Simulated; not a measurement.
# Run report: TaN, single-point calculation

The run: single-point calculation of TaN (Fm-3m, 2 atoms in the cell). Method and program: DFT, PBE, plane waves, PAW, no spin polarisation.

The structure derives from a Materials Project entry.

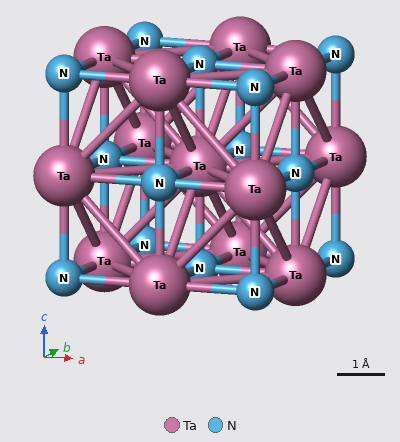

Figure 1. The structure as given in the input (ball-and-stick view of the cell 4 times as large as that of the calculation, set on its symmetry axes, seen slightly off an axis). Near neighbours in the crystal (not all of them lie inside the picture): Ta has 6 N at 2.21 Å and 12 Ta at 3.13 Å; N has 6 Ta at 2.21 Å.

### Input file
```yaml
crystal:
  lattice:
    - [0.0, 2.211323, 2.211323]
    - [2.211323, 0.0, 2.211323]
    - [2.211323, 2.211323, 0.0]
  atoms:
    - { symbol: Ta, position: [0.5, 0.5, 0.5] }
    - { symbol: "N", position: [0.0, 0.0, 0.0] }
basis:
  ecutwfc: 420
kpoints:
  mp_grid: { grid: [8, 8, 8] }
hamiltonian:
  xc: pbe
scf:
  occupations: { method: gaussian, width: 0.1 }
output:
  forces: true
  stress: true
  eigenvalues: true
```

Run on 1 thread of Arm Neoverse V1, 24 GiB of memory available, shared host.

Run as:
```bash
dft run input.yaml --threads 1 --pin off --max-ram 2560MiB --backend cpu --events-out ev --progress --plain --runs-dir out
```

### What the program printed
```
Engine: dft, aarch64-unknown-linux-gnu
Pseudopotentials: kind: paw
Pseudopotential: Ta, paw, valence charge 13, recommended cutoff 420 eV (normal), Ta.paw
Pseudopotential: N, paw, valence charge 5, recommended cutoff 420 eV (normal), N.paw
Functional definition: PBE
  parameter kappa = 0.804
  parameter beta = 0.06672455060314922
  exchange = pbe_x(kappa = kappa, mu = beta*pi^2/3)
  correlation = pbe_c(beta = beta)
Crystal: 2 atoms, lattice volume = 21.627 Å³
Basis set: ecut = 420 eV, 411 PW (Γ), exchange–correlation on 48×48×48 points (8 copies of the dense FFT grid, shifted against one another)
Bands: 13, of which v1, the nominal top of the filled ones, is band 9 counted from 1 (8 counted from 0)
Symmetry: 48 space group operations
Space group: Fm-3m (ITA 225), of the structure as read, at distance tolerance 2.8e-5 Å
k-points: 29 of 512
Non-local potential: Ta, projectors of the file, l = 0: 3, l = 1: 2, l = 2: 2, l = 3: 1
Non-local potential: N, projectors of the file, l = 0: 2, l = 1: 2, l = 2: 1
PAW form: soft (Blöchl's): semilocal exchange-correlation on the pseudo side does not see the compensation charge
PAW one-centre angular grid: Ta, 590 points (default); XC on 64 Gauss nodes
PAW one-centre angular grid: N, 110 points (default); XC on 64 Gauss nodes
Initial density: superposition of atomic densities (neutral atoms: chi_scale 0, normalization atom), corrected by the library's trained network
Initial wavefunctions: pseudopotential atomic-orbital guess
Functional: x = pbe(κ = 0.804, μ = 0.2195149727645171), c = pbe(β = 0.06672455060314922)
SCF iter   1: F=—  HF=-10317.894359 eV  |F-HF|=—  |Δ(HF+E_count)|=         —  Δρ=1.77e-3  dr2=2.53e-4  ethr=1.77e-3  ⟨swp⟩=5.5  Hψ=4471  notcnv=0  defer=12
automatic band count: the SCF goes on with 17 bands, as 13 were too few: the levels above may hold too much charge
preconditioner: auto → none  [metal: Δε(μ)=0.094 eV  Ē_g=15.330 eV  σ=0.100 eV  W_gap=0.47  n_scr=8 (ndim 8)  ℏωp=25.3 eV  f_vac=0.000  D(μ)=0.68/eV (n_scr^D=0)  sad-step TF]
SCF iter   2: F=—  HF=-10317.894020 eV  |F-HF|=—  |Δ(HF+E_count)|=   3.39e-4  Δρ=1.02e-3  dr2=8.53e-5  ethr=1.41e-6  ⟨swp⟩=2.2  Hψ=904  notcnv=0  defer=12
SCF iter   3: F=—  HF=-10317.894142 eV  |F-HF|=—  |Δ(HF+E_count)|=   1.21e-4  Δρ=2.47e-4  dr2=9.61e-6  ethr=4.74e-7  ⟨swp⟩=2.7  Hψ=657  notcnv=0  defer=12
SCF iter   4: F=—  HF=-10317.894140 eV  |F-HF|=—  |Δ(HF+E_count)|=   2.01e-6  Δρ=1.38e-4  dr2=3.08e-6  ethr=5.34e-8  ⟨swp⟩=1.0  Hψ=428  notcnv=0  defer=12
iter 5 did not close the SCF: its close was put off for the readings that it lacked (scf_convergence_deferred on its scf_iter line)
SCF iter   5: F=-10317.894139 eV  HF=-10317.894139 eV  |F-HF|=5.71e-9  |Δ(HF+E_count)|=   5.91e-7  Δρ=1.34e-5  dr2=2.04e-8  ethr=1.71e-8  ⟨swp⟩=1.7  Hψ=498  notcnv=0  defer=12
SCF iter   6: F=-10317.894139 eV  HF=-10317.894139 eV  |F-HF|=1.12e-8  |Δ(HF+E_count)|=   3.76e-9  Δρ=1.32e-5  dr2=1.71e-8  ethr=1.13e-10  ⟨swp⟩=5.3  Hψ=2072  notcnv=0
SCF 1 converged in 6 iterations: F = -10317.894139 eV  dr2 = 1.71e-8
  greatest PAW one-centre occupation: 0.999 electrons in one spin orbital (limit 2), on the Ta atom at site 0 (counted from 0), in its partial waves of l = 0
```

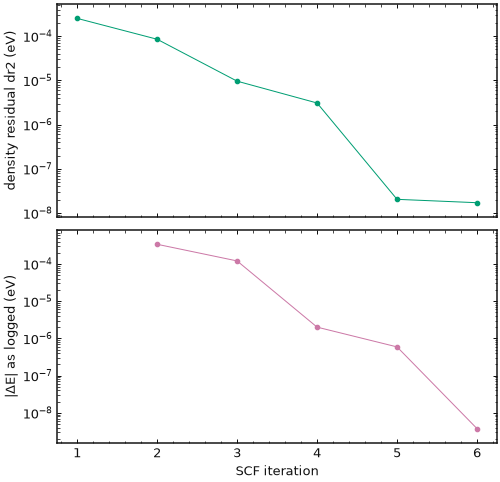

Figure 2. Convergence of the self-consistent field: density residual dr2 and size of the energy change against the SCF iteration. The residual falls at every step.

```
SCF converged after 6 iterations
Free energy (F): -10317.894139 eV
Harris-Foulkes:  -10317.894139 eV  (|F-HF|=1.12e-8)
Internal energy: -10317.890750 eV  (E = F + TS)
E sigma→0 (E₀):  -10317.892444 eV
Entropy (-TS):   -0.003390 eV (-1.695 meV/atom)
Fermi energy:    21.372739 eV
--- Per-component energies (eV) ---
  E_band       = -50.427098
  E_kinetic    = 500.245680
  E_local      = -594.850260  (includes V_loc(G=0)·N_el)
  E_nonlocal   = 59.773365
  E_hartree    = 199.640923
  E_xc         = -279.877105
  E_vxc        = -282.316072  (∫ρ·V_xc dr)
  E_paw        = -8524.203393  (= ΣΔE_a)
  E_vpaw       = -132.561715  (= ΣTr[D̂ρ^β])
  E_aug_tail   = 0.000158  (compensation charges beyond the density's cutoff)
  E_ewald      = -1678.620117
  E_smearing   = -0.003390  (= −TS)
  E_closure    = -0.000000  (closes the sum)
  Σ components = -10317.894139   (vs F -10317.894139, Δ=0.00e0)
--- Forces (eV/Å), atoms counted from 1 ---
  atom   1  Ta     0.00000000    -0.00000000     0.00000000
  atom   2  N     -0.00000000     0.00000000    -0.00000000
  max |Σ_I F_I| component: 2.96e-29 eV/Å
--- Stress (GPa, compression-positive) ---
       -1.057783      -0.000000       0.000000
        0.000000      -1.057783      -0.000000
       -0.000000       0.000000      -1.057783
  P = ⅓ Tr σ = -1.0578 GPa (-10.578 kbar)
--- Band table (eV; the first three rows and the last of 29) ---
  k-point 0: bands = ["-48.1679", "-14.4231", "-14.4231", "-14.4231", "2.6083", "17.5375", "17.5375", "17.5375", "19.2661", "19.2661", "19.2661", "21.3969", "21.3969", "22.6747", "30.4866", "45.0581", "45.0581"]
  k-point 1: bands = ["-48.1603", "-14.5485", "-14.4347", "-14.4347", "2.9622", "16.0097", "16.5202", "16.5202", "19.7797", "19.7797", "19.8040", "22.7026", "22.7026", "23.7166", "31.5618", "41.3454", "42.7162"]
  k-point 2: bands = ["-48.1419", "-14.8397", "-14.4623", "-14.4623", "3.8789", "13.7445", "15.1225", "15.1225", "20.5568", "20.9431", "20.9431", "25.1454", "25.1454", "25.5337", "33.4006", "38.2831", "38.6632"]
  k-point 28: bands = ["-48.0987", "-14.9020", "-14.9020", "-14.7143", "4.4706", "13.9669", "14.5924", "14.5924", "21.1351", "21.1351", "24.7988", "25.2502", "25.7470", "31.0181", "33.0192", "33.0192", "36.2049"]
```

### Summary

- outcome: converged
- space group (tolerance 0.01 Å): Fm-3m (225)
- electrons treated: 18
- free energy: −10317.8941 eV
- Fermi energy: 21.373 eV
- gap on the k-point mesh: none (metallic)
- pressure: −1.06 GPa
- largest force (length of the vector): under 0.001 eV/Å
- wall time: 1.3 s
- peak memory: 0.26 GiB

### Remarks

These settings are looser than, or depart from, a standard set-up, so the numbers are not reference values for this system. The k-point mesh is coarse (a preliminary or cheap run), so energies and forces are approximate. Spin–orbit coupling is left out, which matters for Ta.
